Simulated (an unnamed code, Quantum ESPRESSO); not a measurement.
# Polarisability and absorbance of two-dimensional MoS2, part 4 of 4

Aim: how much light one layer of MoS2 absorbs, and at which energies. The cell is first relaxed with the unnamed code.

Quantum ESPRESSO 7.5; DFT, PBE, plane waves with norm-conserving potentials (PseudoDojo), scalar-relativistic, independent-particle optical response without local fields and without the non-local commutator.

So far. Step 3 (Ground state): There is a gap, 1.84 eV on this mesh (points off the mesh can give less), so no carriers' term is needed.

## Step 5: Bands on the whole mesh, 20×20×1

At the fixed density, many empty bands are solved on the mesh of the response, since the spectrum sums over them.

This step: DFT, PBE, plane waves with norm-conserving potentials (PseudoDojo), scalar-relativistic, bands at fixed density (Quantum ESPRESSO 7.5).

Input file nscf.in:

```
&control
  calculation = 'nscf'
  prefix = 'x'
  outdir = './tmp'
  pseudo_dir = './'
/
&system
  ibrav = 0
  nat = 3
  ntyp = 2
  ecutwfc = 70
  occupations = 'fixed'
  nbnd = 42
  nosym = .true.
  noinv = .true.
/
&electrons
  conv_thr = 1e-09
  electron_maxstep = 100
  diago_full_acc = .true.
/
ATOMIC_SPECIES
  Mo 1.0 Mo.upf
  S 1.0 S.upf
CELL_PARAMETERS angstrom
  3.184678895285 0.000000000029 0.000000000000
  -1.592339447668 2.758012826198 0.000000000000
  0.000000000000 0.000000000000 19.130296000000
ATOMIC_POSITIONS crystal
  Mo 1.000000000000 0.000000000000 0.500000000000
  S 0.666666666667 0.333333333333 0.418312269500
  S 0.666666666667 0.333333333333 0.581687730500
K_POINTS automatic
  20 20 1 0 0 0
```

Command:

```bash
$ mpirun -n 4 pw.x -nk 4 -in nscf.in
```

The log of the run:

```text
[banner, memory and clock lines left out]

     Atomic positions and unit cell read from directory:

     G-vector sticks info

     bravais-lattice index     =            0
     lattice parameter (alat)  =       6.0182  a.u.
     unit-cell volume          =    1133.9143 (a.u.)^3
     number of atoms/cell      =            3
     number of atomic types    =            2
     number of electrons       =        26.00
     number of Kohn-Sham states=           42
     kinetic-energy cutoff     =      70.0000  Ry
     charge density cutoff     =     280.0000  Ry
     Exchange-correlation= PBE
                           (   1   4   3   4   0   0   0)

     celldm(1)=   6.018171  celldm(2)=   0.000000  celldm(3)=   0.000000
     celldm(4)=   0.000000  celldm(5)=   0.000000  celldm(6)=   0.000000

     crystal axes: (cart. coord. in units of alat)
               a(1) = (   1.000000   0.000000   0.000000 )
               a(2) = (  -0.500000   0.866025   0.000000 )
               a(3) = (   0.000000   0.000000   6.006978 )

     reciprocal axes: (cart. coord. in units 2 pi/alat)
               b(1) = (  1.000000  0.577350 -0.000000 )
               b(2) = ( -0.000000  1.154701  0.000000 )
               b(3) = (  0.000000 -0.000000  0.166473 )

     ./Mo.upf
     Pseudo is Norm-conserving + core correction, Zval = 14.0
     Generated using ONCVPSP code by D. R. Hamann
     Using radial grid of 1640 points,  6 beta functions with:
                l(1) =   0
                l(2) =   0
                l(3) =   1
                l(4) =   1
                l(5) =   2
                l(6) =   2

     ./S.upf
     Pseudo is Norm-conserving + core correction, Zval =  6.0
     Generated using ONCVPSP code by D. R. Hamann
     Using radial grid of 1146 points,  6 beta functions with:
                l(1) =   0
                l(2) =   0
                l(3) =   1
                l(4) =   1
                l(5) =   2
                l(6) =   2

     atomic species   valence    mass     pseudopotential
     Mo               14.00     1.00000     Mo( 1.00)
     S                 6.00     1.00000     S ( 1.00)

     No symmetry found

   Cartesian axes

     site n.     atom                  positions (alat units)
         1        Mo     tau(   1) = (   1.0000000   0.0000000   3.0034890  )
         2        S      tau(   2) = (   0.5000000   0.2886751   2.5127926  )
         3        S      tau(   3) = (   0.5000000   0.2886751   3.4941854  )

     number of k points=   400

     Number of k-points >= 100: set verbosity='high' to print them.

     Dense  grid:    89419 G-vectors     FFT dimensions: (  36,  36, 200)

     The potential is recalculated from file :

     Starting wfcs are   18 randomized atomic wfcs +   24 random wfcs

     Band Structure Calculation
     Davidson diagonalization with overlap
     c_bands:  1 eigenvalues not converged
     c_bands:  1 eigenvalues not converged

     ethr =  3.85E-12,  avg # of iterations = 58.3

     End of band structure calculation

     Number of k-points >= 100: set verbosity='high' to print the bands.

     highest occupied, lowest unoccupied level (ev):    -0.7484    0.9441

     XML data file, pseudopotentials, collected wavefunctions

[... left out ...]
nverged
     c_bands:  1 eigenvalues not converged

     ethr =  3.85E-12,  avg # of iterations = 58.3

     End of band structure calculation

     Number of k-points >= 100: set verbosity='high' to print the bands.

     highest occupied, lowest unoccupied level (ev):    -0.7484    0.9441

     XML data file, pseudopotentials, collected wavefunctions

```

## Step 6: Dielectric function

The spectrum is a sum over vertical transitions between filled and empty bands at the fixed density, so many empty bands are needed.

This step: DFT, PBE, plane waves with norm-conserving potentials (PseudoDojo), scalar-relativistic, independent-particle optical response without local fields and without the non-local commutator (Quantum ESPRESSO 7.5).

Input file epsilon.in:

```
&inputpp
  prefix = 'x'
  outdir = './tmp'
  calculation = 'eps'
/
&energy_grid
  smeartype = 'gauss'
  intersmear = 0.4
  wmin = 0.0
  wmax = 15
  nw = 500
/
```

Command:

```bash
$ mpirun -n 4 epsilon.x -nk 4 -in epsilon.in
```

The log of the run:

```text
[banner, memory and clock lines left out]

     Broadcasting variables...

     IMPORTANT: XC functional enforced from input :
     Exchange-correlation= PBE
                           (   1   4   3   4   0   0   0)
     Any further DFT definition will be discarded

     G-vector sticks info

     Fermi energy [eV] is: -0.74837
     The system is a dielectric...
     metallic system: redefining wmin =     0.000000

     Performing eps calculation...

     xx,yy,zz plasmon frequences [eV] are:    11.552895407   11.552895407   11.861344909
```

This step gave:

- static polarisability along x: 8.263 Å
- strongest absorbance peak: 2.849 eV
- peak absorbance: 21.18 %

Values under the direct gap are tails of Lorentzian lines. The absorbance of the free sheet, E ∥ x or y by photon energy; read off at these points:

```tsv
photon energy (eV)	absorbance of the free sheet, E ∥ x or y (%)
0.0	0
1.0	0.297
2.0	5.44
2.9	20.9
3.0	19.2
4.0	16.1
4.3	18.3
5.0	16.4
6.0	15.6
7.0	10.8
8.0	7.05
9.0	9.36
10.0	12.7
10.7	18.5
11.0	17.2
12.0	15.4
13.0	12.0
14.0	11.1
15.0	10.0
```

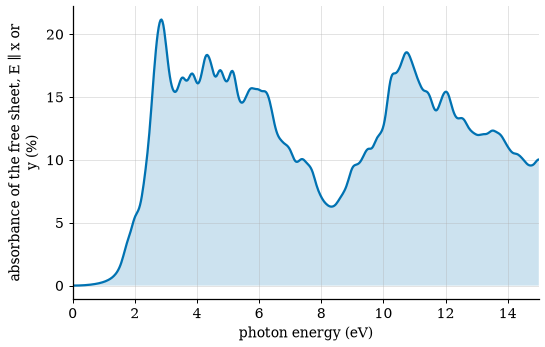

Absorbance of the free sheet, E ∥ x or y, plotted against photon energy.

Values under the direct gap are tails of Lorentzian lines. Table of Im polarisability per area, E ∥ x or y by photon energy; read off at these points:

```tsv
photon energy (eV)	Im polarisability per area, E ∥ x or y (Å)
0.0	0
1.0	0.467
2.0	4.54
2.8	15.2
3.0	12.6
4.0	7.62
5.0	6.21
6.0	4.88
7.0	2.72
8.0	1.49
9.0	1.81
10.0	2.30
10.7	3.37
11.0	2.99
12.0	2.41
13.0	1.66
14.0	1.41
15.0	1.18
```

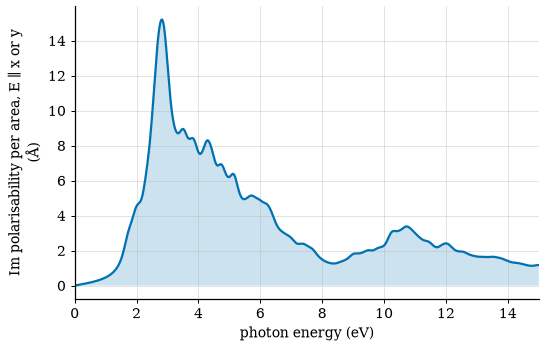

Im polarisability per area, E ∥ x or y against photon energy.

Re polarisability per area, E ∥ x or y against photon energy:

```tsv
photon energy (eV)	Re polarisability per area, E ∥ x or y (Å)
0	8.26
1	9.19
2	11.4
3	1.80
4	0.910
5	-0.791
6	-1.62
7	-1.89
8	-1.25
9	0.122
10	0.535
11	-1.13
12	-1.24
13	-1.36
14	-1.49
15	-1.36
```

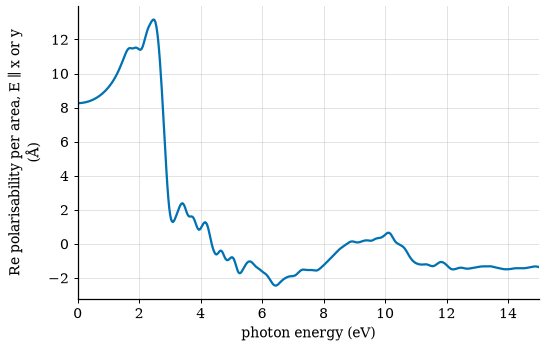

Re polarisability per area, E ∥ x or y, plotted against photon energy.

The most distinct maxima of the absorbance of the free sheet, E ∥ x or y lie at 2.86, 4.33 and 10.73 eV, the highest at 2.86 eV. 

## Step 7: Results

| Quantity | Value |
| --- | --- |
| static polarisability along x | 8.26 Å |
| strongest absorbance peak | 2.85 eV |
| peak absorbance | 21.2 % |

What this shows: At this level (PBE, independent particles) the MoS2 sheet has a static in-plane polarisability of 8.26 Å and absorbs 7.5 % of green light at normal incidence. In the base run the highest peak of the absorbance is 21.2 % of normally incident light, at 2.85 eV (E ∥ x, up to 15 eV). Excitons and phonon-assisted transitions are missing, and so are local fields; PBE gaps are as a rule too small, which pulls the onset down and the polarisability up. epsilon.x leaves out the commutator of the non-local potential, so its intensities are off, as a rule too high. The sum runs over mesh points, so small or evenly spaced maxima can still be ripples of the mesh. In the base run the cell is 19.1 Å high, and the in-plane polarisability is (ε − 1) times that height over 4π; a run in another cell uses its own height. The mesh misses the corner K of the hexagonal zone, so gaps read from it can be too wide where band edges lie there.

[Machine, clock, banner and «Message from routine» lines are left out of the logs.]

[Logs are printed without paths, hosts, clocks, repeated set-up lines and the standing remarks that a program may print on its own settings, such as how far it seeks lower states.]

[Hosts, paths, dates, database ids (printed as entryN), source tags and the programs' standing remarks are cut or masked in the printed files.]
